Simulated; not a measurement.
# Bands by layer and vacuum level of monolayer InSe, strain -1 %

Aim: the bands that angle-resolved photoemission would see on monolayer InSe, strain -1 %, and the vacuum level. Spin–orbit coupling is left out of the bands unless a step names it.

Calculated with an electronic-structure code; DFT, PBEsol, plane-wave PAW, scalar-relativistic; PAW set soft_1.

### Step 1. Set-up

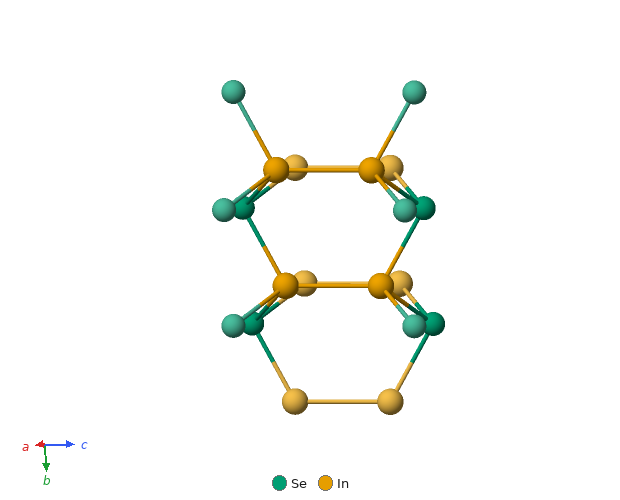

The starting structure, seen from the side, with the c axis across the page (selenium teal, indium orange). 1×2×1 cells are drawn. Some periodic images of atoms are drawn too.

The cell holds 4 atoms: 2 Se and 2 In. Its edges and angles: a = 3.960 Å, b = 3.960 Å, c = 20.358 Å, α = 90.0°, β = 90.0°, γ = 120.0°. It derives from InSe. How the cell was made: sheets cut from a layered crystal; 1 sheet; biaxial strain (%): -1. Regions: L1, 1 atom (1 Se); L2, 1 atom (1 In); L3, 1 atom (1 In); rest, 1 atom (1 Se). Vacuum lies along c.

### Step 2. Relaxation

Levels and vacuum steps follow bond lengths, so the atoms are relaxed first. A dispersion term is on.

Contents of input.yaml:

```yaml
crystal:
  lattice:
    - [3.96, 0.0, 0.0]
    - [-1.98, 3.4294605988, 0.0]
    - [0.0, 0.0, 20.357712]
  atoms:
    - { symbol: Se, position: [0.333333333, 0.666666667, 0.631589247] }
    - { symbol: In, position: [0.666666667, 0.333333333, 0.569360054] }
    - { symbol: In, position: [0.666666667, 0.333333333, 0.43080578] }
    - { symbol: Se, position: [0.333333333, 0.666666667, 0.368410753] }
kpoints:
  mp_grid: { grid: [6, 6, 1] }
scf:
  occupations: { method: fermi_dirac, width: 0.02 }
  n_extra_bands: 8
hamiltonian:
  xc: pbesol
  pseudopotentials: { kind: paw, paw: { folder: soft_1 }, xc_functional: pbe }
  dispersion: d3bj
output:
  forces: true
  write_potential: true
  volumetric_format: []
relax:
  f_tol: 0.03
  max_steps: 45
```

Command:

```bash
$ dft run input.yaml --threads 4 --pin off --max-ram 11264MiB --backend cpu --events-out ev --progress --plain --runs-dir out
```

Numbers of over 12 decimals in the logs are rounded to 6 here.

Log:

```text
scf.n_extra_bands = 8 over 29 filled bands (N_el = 58.0): the run solves 37 bands
Engine: dft, x86_64-unknown-linux-gnu
Pseudopotentials: kind: paw
Pseudopotential: Se, paw, valence charge 16, recommended cutoff 420 eV (normal), soft_1/Se.paw
Pseudopotential: In, paw, valence charge 13, recommended cutoff 420 eV (normal), soft_1/In.paw
Functional definition: PBEsol
  exchange = pbesol_x
  correlation = pbesol_c
Crystal: 4 atoms, lattice volume = 276.471 Å³
Basis set: ecut = 420 eV, 5505 PW (Γ), exchange–correlation on 54×54×288 points (8 copies of the dense FFT grid, shifted against one another)
Bands: 37, of which v1, the nominal top of the filled ones, is band 29 counted from 1 (28 counted from 0)
Symmetry: 6 space group operations
Space group: P3m1 (ITA 156), of the structure as read, at distance tolerance 6.5e-5 Å
k-points: 7 of 36 (time reversal used)
Non-local potential: Se, projectors of the file, l = 0: 2, l = 1: 2, l = 2: 3, l = 3: 1
Non-local potential: In, projectors of the file, l = 0: 2, l = 1: 2, l = 2: 2, l = 3: 1
PAW form: soft (Blöchl's): semilocal exchange-correlation on the pseudo side does not see the compensation charge
PAW frozen core: Se, regenerated for the run's functional, and the local potential with it (the file was generated under x = pbe(κ = 0.804, μ = 0.219515), c = pbe(β = 0.066725))
PAW frozen core: In, regenerated for the run's functional, and the local potential with it (the file was generated under x = pbe(κ = 0.804, μ = 0.219515), c = pbe(β = 0.066725))
PAW one-centre angular grid: Se, 590 points (default); XC on 64 Gauss nodes
PAW one-centre angular grid: In, 590 points (default); XC on 64 Gauss nodes
Initial density: superposition of atomic densities (neutral atoms: chi_scale 0, normalization atom)
Initial wavefunctions: pseudopotential atomic-orbital guess
Functional: x = pbesol(κ = 0.804, μ = 0.123457), c = pbesol(β = 0.046)
iter 1 solved again at ethr=2.92e-3 eV; its pass at ethr=3.10e-3 eV (dr2=1.69e0 eV) is discarded
SCF iter   1: F=—  HF=-21902.525695 eV  |F-HF|=—  |Δ(HF+E_count)|=         —  Δρ=1.88e-2  dr2=1.70e0  ethr=2.92e-3  ⟨swp⟩=1.0  Hψ=1560  notcnv=0
preconditioner: auto → Resta (q_TF=auto, 2.103 Å⁻¹)  ε∞=1.9  [insulator: Δε(μ)=1.786 eV  Ē_g=14.316 eV  σ=0.020 eV  W_gap=1.00  n_scr=54 (ndim 8)  ℏωp=13.8 eV  f_vac=0.572  D(μ)=0.00/eV (n_scr^D=0)  ε∞_Penn≈1.9  vacuum switching on, ρ_ref=1.5e-2 e/Å³]
SCF iter   2: F=—  HF=-21902.116360 eV  |F-HF|=—  |Δ(HF+E_count)|=   4.09e-1  Δρ=9.17e-3  dr2=3.73e-1  ethr=2.92e-3  ⟨swp⟩=3.7  Hψ=462  notcnv=0
SCF iter   3: F=—  HF=-21902.071983 eV  |F-HF|=—  |Δ(HF+E_count)|=   4.44e-2  Δρ=4.87e-3  dr2=1.02e-1  ethr=6.44e-4  ⟨swp⟩=3.9  Hψ=545  notcnv=0  defer=18
SCF iter   4: F=—  HF=-21902.058487 eV  |F-HF|=—  |Δ(HF+E_count)|=   1.35e-2  Δρ=1.39e-3  dr2=4.49e-3  ethr=1.76e-4  ⟨swp⟩=3.0  Hψ=332  notcnv=0  defer=18
SCF iter   5: F=—  HF=-21902.059077 eV  |F-HF|=—  |Δ(HF+E_count)|=   5.90e-4  Δρ=2.95e-4  dr2=7.41e-4  ethr=7.75e-6  ⟨swp⟩=2.0  Hψ=346  notcnv=0  defer=18
SCF iter   6: F=—  HF=-21902.059154 eV  |F-HF|=—  |Δ(HF+E_count)|=   7.67e-5  Δρ=1.98e-4  dr2=6.83e-4  ethr=1.28e-6  ⟨swp⟩=2.3  Hψ=362  notcnv=0  defer=18
SCF iter   7: F=—  HF=-21902.059097 eV  |F-HF|=—  |Δ(HF+E_count)|=   5.72e-5  Δρ=8.90e-5  dr2=6.79e-5  ethr=1.18e-6  ⟨swp⟩=1.1  Hψ=244  notcnv=0  defer=18
SCF iter   8: F=-21902.059101 eV  HF=-21902.059103 eV  |F-HF|=1.91e-6  |Δ(HF+E_count)|=   5.91e-6  Δρ=2.76e-5  dr2=4.61e-6  ethr=3.88e-8  ⟨swp⟩=11.0  Hψ=2341  notcnv=0
SCF 1 converged in 8 iterations: F = -21902.059101 eV  dr2 = 4.61e-6
  greatest PAW one-centre occupation: 1.000 electrons in one spin orbital (limit 2), on the Se atom at site 3 (counted from 0), in its partial waves of l = 2
relax step   1: F+E_penalty+E_count = -21902.05910101 eV  Δ(F+E_penalty+E_count) = +0.000e0 eV  max|allowed force component| = 5.128e-1 eV/Å  Δτ_max = 0.0000 Å  (8 SCF iters, dr2 threshold 2.25e-5 eV, accepted)
Initial density: handed on by an earlier stage of this run
Initial wavefunctions: those handed on with the density
iter 1 solved again at ethr=4.65e-5 eV; its pass at ethr=3.10e-3 eV (dr2=2.70e-2 eV) is discarded
SCF iter   1: F=—  HF=-21901.931972 eV  |F-HF|=—  |Δ(HF+E_count)|=         —  Δρ=4.59e-3  dr2=2.71e-2  ethr=4.65e-5  ⟨swp⟩=2.1  Hψ=1200  notcnv=0  defer=19
preconditioner: auto → Resta (q_TF=auto, 2.103 Å⁻¹)  ε∞=1.9  [insulator: Δε(μ)=1.963 eV  Ē_g=14.638 eV  σ=0.020 eV  W_gap=1.00  n_scr=54 (ndim 8)  ℏωp=13.8 eV  f_vac=0.593  D(μ)=0.00/eV (n_scr^D=0)  ε∞_Penn≈1.9  vacuum switching on, ρ_ref=1.6e-2 e/Å³]
SCF iter   2: F=—  HF=-21901.928104 eV  |F-HF|=—  |Δ(HF+E_count)|=   3.87e-3  Δρ=2.12e-3  dr2=6.75e-3  ethr=4.65e-5  ⟨swp⟩=2.0  Hψ=410  notcnv=0  defer=19
SCF iter   3: F=—  HF=-21901.928628 eV  |F-HF|=—  |Δ(HF+E_count)|=   5.23e-4  Δρ=7.03e-4  dr2=5.50e-3  ethr=1.16e-5  ⟨swp⟩=3.0  Hψ=382  notcnv=0  defer=19
SCF iter   4: F=—  HF=-21901.927850 eV  |F-HF|=—  |Δ(HF+E_count)|=   7.78e-4  Δρ=1.88e-4  dr2=3.51e-4  ethr=9.48e-6  ⟨swp⟩=2.0  Hψ=315  notcnv=0  defer=19
SCF iter   5: F=—  HF=-21901.927839 eV  |F-HF|=—  |Δ(HF+E_count)|=   1.03e-5  Δρ=1.00e-4  dr2=1.25e-4  ethr=6.05e-7  ⟨swp⟩=2.1  Hψ=299  notcnv=0  defer=19
SCF iter   6: F=-21901.927826 eV  HF=-21901.927824 eV  |F-HF|=1.18e-6  |Δ(HF+E_count)|=   1.50e-5  Δρ=4.72e-5  dr2=4.71e-6  ethr=2.83e-8  ⟨swp⟩=10.3  Hψ=2152  notcnv=0
SCF 2 converged in 6 iterations: F = -21901.927826 eV  dr2 = 4.71e-6
relax step   2: F+E_penalty+E_count = -21901.92782555 eV  Δ(F+E_penalty+E_count) = +1.313e-1 eV  max|allowed force component| = 1.769e0 eV/Å  Δτ_max = 0.1360 Å  (6 SCF iters, dr2 threshold 1.64e-5 eV, rejected (line search))
SCF iter   1: F=—  HF=-21902.071463 eV  |F-HF|=—  |Δ(HF+E_count)|=         —  Δρ=2.89e-3  dr2=1.12e-2  ethr=1.67e-4  ⟨swp⟩=5.9  Hψ=864  notcnv=0  defer=17
preconditioner: auto → Resta (q_TF=auto, 2.103 Å⁻¹)  ε∞=1.9  [insulator: Δε(μ)=1.835 eV  Ē_g=14.612 eV  σ=0.020 eV  W_gap=1.00  n_scr=54 (ndim 8)  ℏωp=13.8 eV  f_vac=0.585  D(μ)=0.00/eV (n_scr^D=0)  ε∞_Penn≈1.9  vacuum switching on, ρ_ref=1.5e-2 e/Å³]
SCF iter   2: F=—  HF=-21902.069220 eV  |F-HF|=—  |Δ(HF+E_count)|=   2.24e-3  Δρ=1.24e-3  dr2=2.47e-3  ethr=1.93e-5  ⟨swp⟩=2.0  Hψ=482  notcnv=0  defer=18
SCF iter   3: F=—  HF=-21902.069156 eV  |F-HF|=—  |Δ(HF+E_count)|=   6.40e-5  Δρ=5.14e-4  dr2=1.27e-3  ethr=4.26e-6  ⟨swp⟩=2.4  Hψ=376  notcnv=0  defer=18
SCF iter   4: F=—  HF=-21902.069018 eV  |F-HF|=—  |Δ(HF+E_count)|=   1.38e-4  Δρ=1.13e-4  dr2=1.05e-4  ethr=2.19e-6  ⟨swp⟩=2.0  Hψ=300  notcnv=0  defer=18
SCF iter   5: F=—  HF=-21902.069025 eV  |F-HF|=—  |Δ(HF+E_count)|=   6.51e-6  Δρ=6.23e-5  dr2=7.24e-5  ethr=1.81e-7  ⟨swp⟩=2.3  Hψ=322  notcnv=0  defer=18
SCF iter   6: F=—  HF=-21902.069049 eV  |F-HF|=—  |Δ(HF+E_count)|=   2.47e-5  Δρ=2.94e-5  dr2=1.95e-6  ethr=1.25e-7  ⟨swp⟩=1.6  Hψ=247  notcnv=0  defer=18
SCF iter   7: F=-21902.069050 eV  HF=-21902.069050 eV  |F-HF|=3.22e-8  |Δ(HF+E_count)|=   7.74e-7  Δρ=5.47e-6  dr2=8.54e-8  ethr=1.72e-10  ⟨swp⟩=8.1  Hψ=1878  notcnv=0
SCF 3 converged in 7 iterations: F = -21902.069050 eV  dr2 = 8.54e-8
  greatest PAW one-centre occupation: 1.000 electrons in one spin orbital (limit 2), on the Se atom at site 0 (counted from 0), in its partial waves of l = 2
relax step   3: F+E_penalty+E_count = -21902.06905005 eV  Δ(F+E_penalty+E_count) = -9.949e-3 eV  max|allowed force component| = 2.756e-1 eV/Å  Δτ_max = 0.0567 Å  (7 SCF iters, accepted)
SCF iter   1: F=—  HF=-21902.075007 eV  |F-HF|=—  |Δ(HF+E_count)|=         —  Δρ=7.79e-4  dr2=9.23e-4  ethr=1.69e-5  ⟨swp⟩=4.9  Hψ=669  notcnv=0  defer=18
preconditioner: auto → Resta (q_TF=auto, 2.103 Å⁻¹)  ε∞=1.9  [insulator: Δε(μ)=1.801 eV  Ē_g=14.576 eV  σ=0.020 eV  W_gap=1.00  n_scr=54 (ndim 8)  ℏωp=13.8 eV  f_vac=0.584  D(μ)=0.00/eV (n_scr^D=0)  ε∞_Penn≈1.9  vacuum switching on, ρ_ref=1.5e-2 e/Å³]
SCF iter   2: F=—  HF=-21902.074931 eV  |F-HF|=—  |Δ(HF+E_count)|=   7.53e-5  Δρ=3.45e-4  dr2=2.23e-4  ethr=1.59e-6  ⟨swp⟩=2.0  Hψ=439  notcnv=0  defer=18
SCF iter   3: F=—  HF=-21902.074926 eV  |F-HF|=—  |Δ(HF+E_count)|=   5.88e-6  Δρ=1.74e-4  dr2=8.52e-5  ethr=3.84e-7  ⟨swp⟩=2.0  Hψ=272  notcnv=0  defer=18
SCF iter   4: F=-21902.074921 eV  HF=-21902.074922 eV  |F-HF|=8.09e-7  |Δ(HF+E_count)|=   3.35e-6  Δρ=2.73e-5  dr2=2.54e-6  ethr=8.19e-9  ⟨swp⟩=9.9  Hψ=2144  notcnv=0
SCF 4 converged in 4 iterations: F = -21902.074921 eV  dr2 = 2.54e-6
relax step   4: F+E_penalty+E_count = -21902.07492135 eV  Δ(F+E_penalty+E_count) = -5.871e-3 eV  max|allowed force component| = 2.485e-2 eV/Å  Δτ_max = 0.0203 Å  (4 SCF iters, dr2 threshold 4.75e-6 eV, accepted)
iter 1 solved again at ethr=4.38e-9 eV; its pass at ethr=3.10e-3 eV (dr2=2.54e-6 eV) is discarded
SCF iter   1: F=—  HF=-21902.074929 eV  |F-HF|=—  |Δ(HF+E_count)|=         —  Δρ=2.73e-5  dr2=2.54e-6  ethr=4.38e-9  ⟨swp⟩=1.0  Hψ=686  notcnv=0  defer=18
preconditioner: auto → Resta (q_TF=auto, 2.103 Å⁻¹)  ε∞=1.9  [insulator: Δε(μ)=1.800 eV  Ē_g=14.574 eV  σ=0.020 eV  W_gap=1.00  n_scr=54 (ndim 8)  ℏωp=13.8 eV  f_vac=0.584  D(μ)=0.00/eV (n_scr^D=0)  ε∞_Penn≈1.9  vacuum switching on, ρ_ref=1.5e-2 e/Å³]
SCF iter   2: F=—  HF=-21902.074922 eV  |F-HF|=—  |Δ(HF+E_count)|=   6.76e-6  Δρ=1.69e-5  dr2=9.63e-7  ethr=4.38e-9  ⟨swp⟩=3.0  Hψ=451  notcnv=0  defer=18
SCF iter   3: F=—  HF=-21902.074922 eV  |F-HF|=—  |Δ(HF+E_count)|=   1.17e-7  Δρ=8.64e-6  dr2=3.17e-7  ethr=1.66e-9  ⟨swp⟩=2.0  Hψ=273  notcnv=0  defer=18
SCF iter   4: F=-21902.074923 eV  HF=-21902.074923 eV  |F-HF|=4.94e-8  |Δ(HF+E_count)|=   8.35e-8  Δρ=1.66e-6  dr2=5.86e-8  ethr=1.72e-10  ⟨swp⟩=7.6  Hψ=1670  notcnv=0
SCF 5 converged in 4 iterations: F = -21902.074923 eV  dr2 = 5.86e-8
relax step   5: F+E_penalty+E_count = -21902.07492251 eV  Δ(F+E_penalty+E_count) = -1.155e-6 eV  max|allowed force component| = 2.492e-2 eV/Å  Δτ_max = 0.0000 Å  (4 SCF iters, accepted)
NSCF: frozen V_eff on 7 k-points
the band table was solved once a step of the walk had ended and its energy, with any forces and stress, was formed, with the checks that follow a solve (1459 applications of the Hamiltonian). They found nothing against the state; the energy, forces and stress were not computed again (output.eigenvalues in the input reference)
WARN: The output density's exchange-correlation potential varies sharply where the density is thin. Do not read a vacuum level from v_tot or v_xc, or from such a field of the output density. On a cell that repeats whose density bears no net charge and no dipole along the vacuum's axis use v_es (v_loc + v_h of the components); under efield.dipole_correction with no amplitude use v_es + v_field, which holds any externa [...]
SCF converged after 4 iterations
Free energy (F): -21902.074923 eV
Harris-Foulkes:  -21902.074923 eV  (|F-HF|=4.94e-8)
Internal energy: -21902.074923 eV  (E = F + TS)
E sigma→0 (E₀):  -21902.074923 eV
Fermi energy:    0.039743 eV
--- Per-component energies (eV) ---
  E_band       = -1337.449699
  E_kinetic    = 659.659531
  E_local      = -37435.450233  (includes V_loc(G=0)·N_el)
  E_nonlocal   = -48.337460
  E_hartree    = 18389.900720
  E_xc         = -452.031080
  E_vxc        = -359.220239  (∫ρ·V_xc dr)
  E_paw        = -12449.085769  (= ΣΔE_a)
  E_vpaw       = -933.900246  (= ΣTr[D̂ρ^β])
  E_aug_tail   = -0.000462  (compensation charges beyond the density's cutoff)
  E_ewald      = 9431.614442
  E_disp       = -0.833320  (pairwise vdW)
  E_core_change = 2.488711  (= ΣΔE_core)
  E_smearing   = -0.000000  (= −TS)
  E_closure    = 0.000000  (closes the sum)
  Σ components = -21902.074923   (vs F -21902.074923, Δ=0.00e0)
--- Forces (eV/Å), atoms counted from 1 ---
  atom   1  Se     0.00000000    -0.00000000     0.00062056
  atom   2  In     0.00000000     0.00000000     0.02480477
  atom   3  In     0.00000000     0.00000000    -0.02491214
  atom   4  Se     0.00000000    -0.00000000    -0.00047384
  max |Σ_I F_I| component: 3.94e-5 eV/Å
--- Band table (eV; the first three rows and the last of 7) ---
  k-point 0: bands = [... 25 lower, -1.2267, -1.1470, -1.1470, -0.9581, 0.9220, 2.0898, 4.3527, 4.3527, ... 4 higher]
  k-point 1: bands = [... 25 lower, -2.2788, -1.5592, -1.4412, -0.8785, 1.8854, 2.7277, 3.7053, 4.5349, ... 4 higher]
  k-point 2: bands = [... 25 lower, -2.6251, -2.1121, -1.9384, -1.2097, 1.6311, 1.9438, 3.6890, 4.0228, ... 4 higher]
  k-point 6: bands = [... 25 lower, -3.7129, -2.6520, -2.1557, -1.9761, 1.6251, 2.4406, 3.1929, 4.1587, ... 4 higher]
--- Relaxed structure (5 steps of the walk, 4 accepted, 0 SCFs on fresh bases) ---
  F+E_penalty+E_count = -21902.07492251 eV   max|allowed force component| = 2.492e-2 eV/Å
  atoms:
    - { symbol: Se, position: [0.333333, 0.666667, 0.631184] }
    - { symbol: In, position: [0.666667, 0.333333, 0.567569] }
    - { symbol: In, position: [0.666667, 0.333333, 0.432514] }
    - { symbol: Se, position: [0.333333, 0.666667, 0.368899] }
```

Elapsed: 5 s, on 4 threads of Intel Xeon Platinum 8488C (Sapphire Rapids), shared host; peak memory 0.71 GiB; 18 s of CPU time.

The steps of the relaxation:

```csv
step,energy less that of the first step (eV),largest force component (eV/Å)
1,0.0000,0.5128
2,0.1313,1.7687
3,-0.0099,0.2756
4,-0.0158,0.0249
5,-0.0158,0.0249
```

Relaxation step 2 was tried and not accepted.

Forces are held to the 6 operations that the run works with; a distortion that breaks them can't arise in this run.

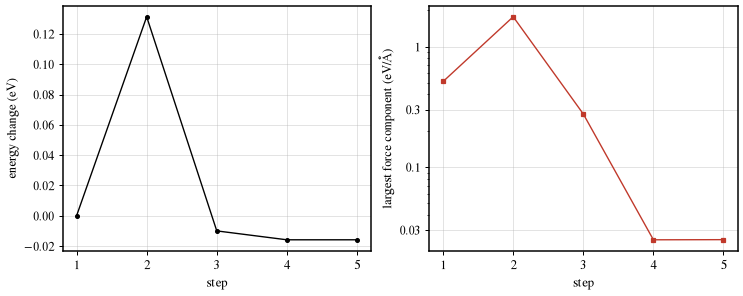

Energy and largest force along the relaxation.

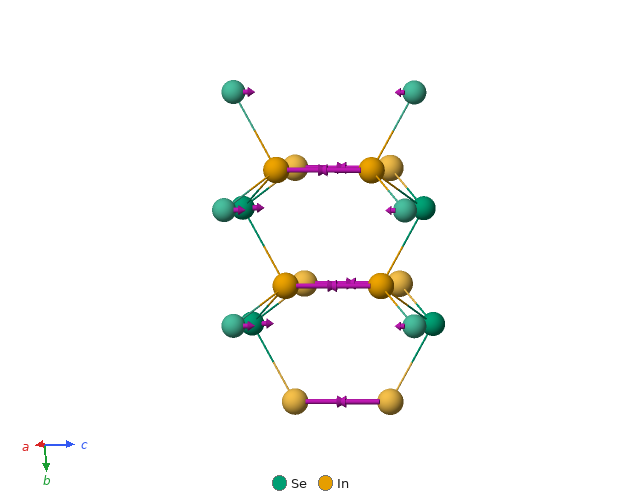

Displacements in the relaxation, exaggerated; the longest in the cell stands for 0.04 Å. 1×2×1 cells are drawn. Some periodic images of atoms are drawn too.

The atoms that moved most (Å):

```csv
atom,dx,dy,dz,length
In2,0.000,0.000,-0.036,0.036
In3,0.000,0.000,0.035,0.035
Se4,0.000,0.000,0.010,0.010
Se1,0.000,0.000,-0.008,0.008
```

Final coordinates:

```cif
data_structure
_symmetry_space_group_name_H-M 'P 1'
_symmetry_Int_Tables_number 1
_cell_length_a 3.9600
_cell_length_b 3.9600
_cell_length_c 20.3577
_cell_angle_alpha 90.000
_cell_angle_beta 90.000
_cell_angle_gamma 120.000
_cell_volume 276.47
loop_
_atom_site_label
_atom_site_type_symbol
_atom_site_fract_x
_atom_site_fract_y
_atom_site_fract_z
_atom_site_occupancy
Se1 Se 0.33333 0.66667 0.63118 1
In2 In 0.66667 0.33333 0.56757 1
In3 In 0.66667 0.33333 0.43251 1
Se4 Se 0.33333 0.66667 0.36890 1
```

Numbers from this step:

- free energy: -21902.0749 eV
- Fermi energy: 0.03974 eV
- symmetry operations: 6
- gap on the k-mesh: 1.800 eV
- ionisation potential, upper face: 6.042 eV
- upper vacuum level less the lowest empty level (Kohn–Sham affinity): 4.241 eV
- ionisation potential, lower face: 6.042 eV

The relaxation ends 4.0 meV an atom lower, with a largest force component of 0.025 eV/Å.

(Continued in part 2 of 2.)

[Logs are printed without paths, hosts, clocks, repeated set-up lines and the standing remarks that a program may print on its own settings, such as how far it seeks lower states.]

[Hosts, paths, dates, database ids (printed as entryN), source tags and the programs' standing remarks are cut or masked in the printed files.]

[Maps of the electrostatic potential energy from the program leave out the sawtooth potential of an applied field or a dipole correction, so their vacuum need not be flat; work functions include it.]
